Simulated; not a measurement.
Single-point calculation, with input and output: Sr

The run: single-point calculation of Sr (I4/mmm, 1 atom in the cell). Method and program: DFT r2SCAN, scalar-relativistic, plane waves, PAW, no spin polarisation.

The structure derives from an entry of the Crystallography Open Database. It belongs to a series of runs on one base structure; here: strain +0.000 along x and y, +0.030 along z, atoms carried along. Figures and captions count atoms from 1; the log counts them from 0 in places.

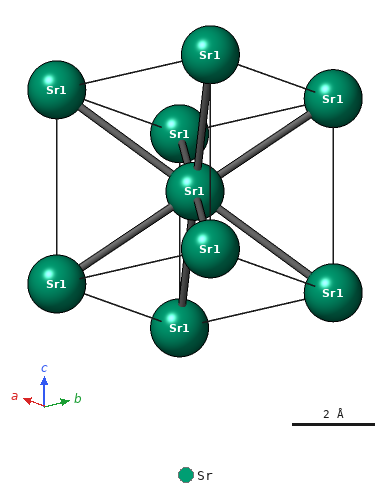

**Figure 1.** The structure as given in the input (ball-and-stick view of the cell 2 times as large as that of the calculation, set on its symmetry axes, seen at an oblique angle; atoms are numbered from 1 in the order of the input). An atom can appear more than once, as a periodic image. Near neighbours in the periodic cell (some may lie outside the picture): Sr has 8 Sr at 4.24 Å.

### Input file
```yaml
crystal:
  lattice:
    - [-2.425, 2.425, 2.49775]
    - [2.425, -2.425, 2.49775]
    - [2.425, 2.425, -2.49775]
  atoms:
    - { symbol: Sr, position: [0.0, 0.0, 0.0] }
basis:
  ecutwfc: 500
kpoints:
  mp_grid: { grid: [14, 14, 14] }
hamiltonian:
  xc: r2scan
scf:
  occupations: { method: gaussian, width: 0.15 }
output:
  forces: true
  stress: true
  eigenvalues: true
  write_density: true
  write_potential: true
  elf: true
  volumetric_format: npy
```

Machine: 1 thread of Arm Neoverse V1, 24 GiB of memory available, shared host.

Run as:
```bash
dft run input.yaml --threads 1 --pin off --max-ram 2560MiB --backend cpu --events-out ev --progress --plain --runs-dir out
```

### Log
```
Engine: dft, aarch64-unknown-linux-gnu
Pseudopotentials: kind: paw
Pseudopotential: Sr, paw, valence charge 10, recommended cutoff 500 eV (meta_gga), Sr.paw
Functional definition: r2SCAN
  parameter k0 = 0.174
  parameter k1 = 0.065
  parameter a1 = 4.9479
  exchange = r2scan_x(k0 = k0, k1 = k1, a1 = a1)
  correlation = r2scan_c
Crystal: 1 atoms, lattice volume = 58.753 Å³
Basis set: ecut = 500 eV, 1497 PW (Γ), exchange–correlation on 128×128×128 points (64 copies of the dense FFT grid, shifted against one another)
Bands: 9, of which v1, the nominal top of the filled ones, is band 5 counted from 1 (4 counted from 0)
Symmetry: 16 space group operations
Space group: I4/mmm (ITA 139), of the structure as read, at distance tolerance 3.9e-5 Å
k-points: 244 of 2744
Non-local potential: Sr, projectors of the file, l = 0: 3, l = 1: 2, l = 2: 2
PAW form: soft (Blöchl's): semilocal exchange-correlation on the pseudo side does not see the compensation charge
PAW frozen core: Sr, regenerated for the run's functional (the file was generated under x = pbe(κ = 0.804, μ = 0.2195149727645171), c = pbe(β = 0.06672455060314922))
PAW one-centre angular grid: Sr, 302 points (default); XC on 160 Gauss nodes
Initial density: superposition of atomic densities (neutral atoms: chi_scale 0, normalization atom), corrected by the library's trained network
Initial wavefunctions: pseudopotential atomic-orbital guess
Functional: x = r2scan, c = r2scan; τ floored in thin density (d = 2e-4 eV/Å³)
SCF iter   1: F=—  HF=-3555.083886 eV  |F-HF|=—  |Δ(HF+E_count)|=         —  Δρ=2.16e-3  dr2=3.20e-3  dr2_τ=2.01e-3  ethr=1.77e-3  ⟨swp⟩=6.4  Hψ=19745  notcnv=0
preconditioner: auto → Kerker (q_TF=auto, 2.031 Å⁻¹)  [metal: Δε(μ)=0.006 eV  Ē_g=3.775 eV  σ=0.150 eV  W_gap=0.02  n_scr=12 (ndim 8)  ℏωp=6.9 eV  f_vac=0.000  D(μ)=1.56/eV (n_scr^D=12)]
SCF iter   2: F=—  HF=-3555.106136 eV  |F-HF|=—  |Δ(HF+E_count)|=   2.22e-2  Δρ=1.67e-3  dr2=1.69e-3  dr2_τ=7.32e-5  ethr=3.20e-5  ⟨swp⟩=2.1  Hψ=6301  notcnv=0
SCF iter   3: F=—  HF=-3555.106761 eV  |F-HF|=—  |Δ(HF+E_count)|=   6.25e-4  Δρ=4.40e-4  dr2=1.73e-4  dr2_τ=6.47e-5  ethr=1.69e-5  ⟨swp⟩=2.5  Hψ=3423  notcnv=0
SCF iter   4: F=—  HF=-3555.106790 eV  |F-HF|=—  |Δ(HF+E_count)|=   2.96e-5  Δρ=2.24e-4  dr2=1.86e-5  dr2_τ=2.51e-6  ethr=1.73e-6  ⟨swp⟩=2.0  Hψ=3395  notcnv=0
SCF iter   5: F=—  HF=-3555.106791 eV  |F-HF|=—  |Δ(HF+E_count)|=   6.61e-7  Δρ=5.63e-5  dr2=7.65e-7  dr2_τ=2.59e-7  ethr=1.86e-7  ⟨swp⟩=2.0  Hψ=3203  notcnv=0
SCF iter   6: F=-3555.106792 eV  HF=-3555.106791 eV  |F-HF|=9.84e-8  |Δ(HF+E_count)|=   3.68e-7  Δρ=1.91e-5  dr2=8.68e-8  dr2_τ=4.95e-8  ethr=1.00e-9  ⟨swp⟩=12.5  Hψ=18191  notcnv=0
SCF 1 converged in 6 iterations: F = -3555.106792 eV  dr2 = 8.68e-8
  greatest PAW one-centre occupation: 0.989 electrons in one spin orbital (limit 2), on the Sr atom at site 0 (counted from 0), in its partial waves of l = 0
```

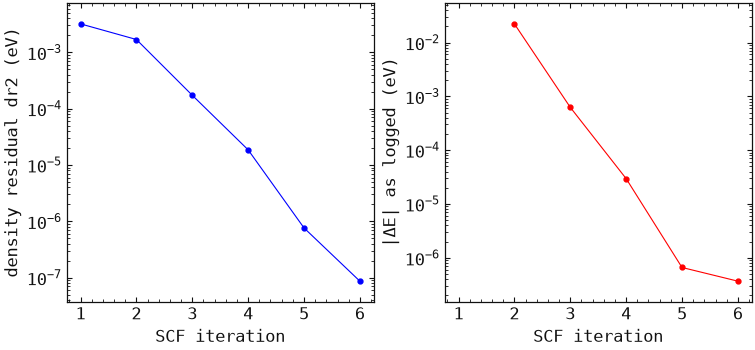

**Figure 2.** Convergence of the self-consistent field: density residual dr2 and size of the energy change against the SCF iteration. The residual falls at every step.

```
SCF converged after 6 iterations
Free energy (F): -3555.106792 eV
Harris-Foulkes:  -3555.106791 eV  (|F-HF|=9.84e-8)
Internal energy: -3555.088916 eV  (E = F + TS)
E sigma→0 (E₀):  -3555.097854 eV
Entropy (-TS):   -0.017875 eV (-17.875 meV/atom)
Fermi energy:    4.660447 eV
--- Per-component energies (eV) ---
  E_band       = -148.675517
  E_kinetic    = 241.377092
  E_local      = -787.805721  (includes V_loc(G=0)·N_el)
  E_nonlocal   = 202.022633
  E_hartree    = 200.966204
  E_xc         = -160.857023
  E_vxc        = -173.849315  (∫ρ·V_xc dr)
  E_paw        = -2715.706115  (= ΣΔE_a)
  E_vpaw       = -41.682018  (= ΣTr[D̂ρ^β])
  E_aug_tail   = -0.000001  (compensation charges beyond the density's cutoff)
  E_vtau       = 9.326015  (kinetic-family band-sum trace: ∫τ·v_τ [+ j·A + Jᵃ·Aᵃ] dr)
  E_ewald      = -534.939950
  E_core_change = -0.146037  (= ΣΔE_core)
  E_smearing   = -0.017875  (= −TS)
  E_closure    = 0.000000  (closes the sum)
  Σ components = -3555.106792   (vs F -3555.106792, Δ=0.00e0)
--- Forces (eV/Å), atoms counted from 1 ---
  atom   1  Sr    -0.00000000     0.00000000     0.00000000
  max |Σ_I F_I| component: 3.08e-32 eV/Å
--- Stress (GPa, compression-positive) ---
       -0.487503      -0.000000      -0.000000
       -0.000000      -0.487503       0.000000
       -0.000000      -0.000000      -0.461059
  P = ⅓ Tr σ = -0.4787 GPa (-4.787 kbar)
--- Band table (eV; the first three rows and the last of 244) ---
  k-point 0: bands = ["-33.4307", "-14.6994", "-14.6994", "-14.6958", "0.9091", "7.2727", "7.2727", "7.4381", "8.4978"]
  k-point 1: bands = ["-33.4301", "-14.7077", "-14.6995", "-14.6986", "0.9972", "7.1827", "7.3537", "7.3706", "8.4965"]
  k-point 2: bands = ["-33.4284", "-14.7310", "-14.7066", "-14.6999", "1.2563", "6.9541", "7.0948", "7.5945", "8.4410"]
  k-point 243: bands = ["-33.4092", "-14.8196", "-14.8134", "-14.8134", "4.6144", "4.6837", "7.9492", "8.3693", "8.3693"]
```

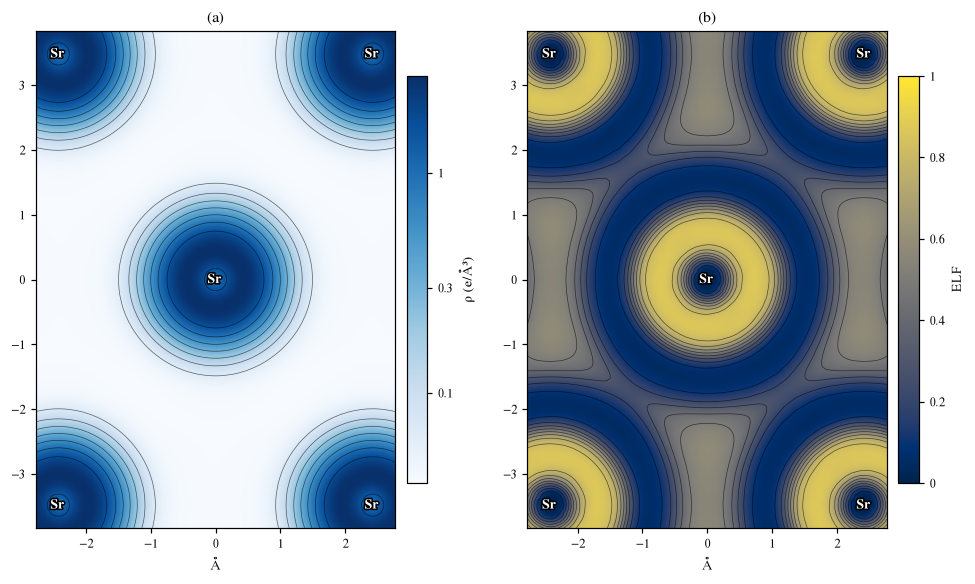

**Figure 3.** (a) valence electron density; (b) electron localisation function on the (011̄) plane of the conventional cell. The section cuts through Sr sites. Sr–Sr (4.24 Å): ρ is about 0.04 e/Å³ halfway; the ELF is about 0.25 at the midpoint (no shared electron pair). Away from the nuclei the density in this plane falls to 0.04 e/Å³ at its lowest. The ELF has a maximum of about 0.60 in the space between the atoms. The strong features right at Sr lie inside the PAW spheres (semicore, d or f shells) and say nothing about bonding. Core electrons are frozen (PAW), so the fields are smoothed inside the atomic spheres.

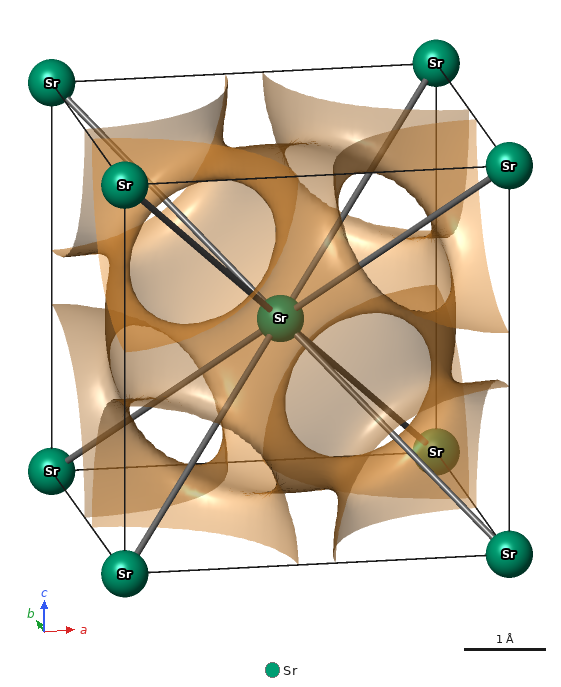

**Figure 4.** Isosurface of the ELF at 0.5 (orange), seen slightly off an axis. Only the valence region is drawn (cores and ρ < 0.01 e/Å³ removed). Sticks mark near contacts. The outline is the cell set on symmetry axes. Along the contacts the grid gives the following. Sr–Sr (4.24 Å): the ELF is about 0.25 at the midpoint; no shared electron pair.

### Key numbers

- outcome: converged
- space group (tolerance 0.01 Å): I4/mmm (139)
- electrons treated: 10
- free energy: −3555.1068 eV
- Fermi energy: 4.660 eV
- gap on the k-point mesh: none (metallic)
- pressure: −0.48 GPa
- largest force (length of the vector): under 0.001 eV/Å
- wall time: 28 s
- peak memory: 0.56 GiB
